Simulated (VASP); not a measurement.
# Neighbours in ZnAg, shell by shell

ZnAg in the cubic space group Pm3̄m, with a = 3.119 Å. Cell and atoms were relaxed with PBEsol in VASP.

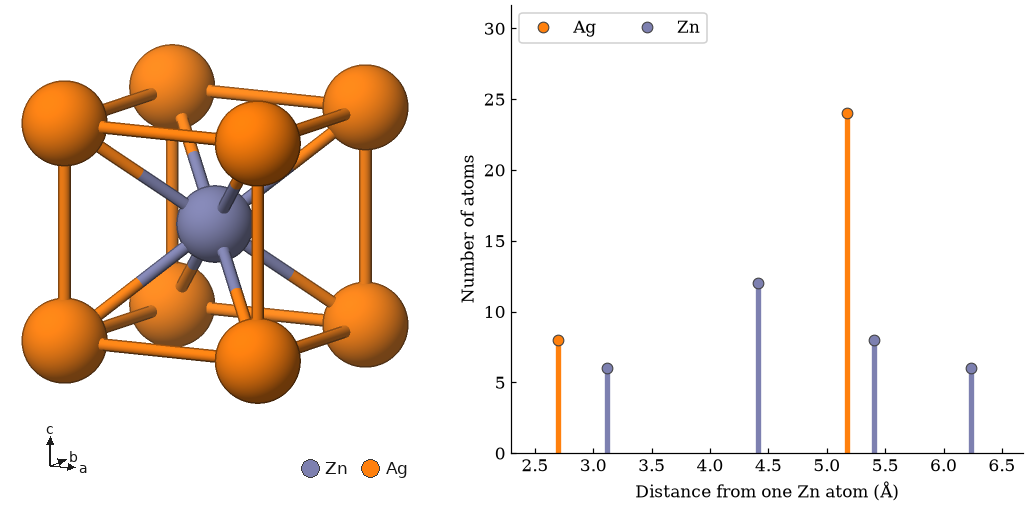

Counting outward from one Zn, the atoms come in shells: 8 Ag at 2.70 Å, 6 Zn at 3.12 Å, 12 Zn at 4.41 Å and 24 Ag at 5.17 Å. These are the distances at which a pair distribution function of the crystal peaks. The nearest other Zn atoms lie 3.12 Å away, 1.15 times as far as the first shell.

```
distance (Å)  element  atoms
       2.701       Ag      8
       3.119       Zn      6
       4.411       Zn     12
       5.172       Ag     24
       5.402       Zn      8
       6.238       Zn      6
```

The run (VASP, cell relaxation, PBEsol, ZnAg, 2 atoms, k-mesh 20×20×20, cutoff 450 eV) took 25 s on 4 MPI ranks of Intel Xeon 6975P-C (Granite Rapids), shared host.
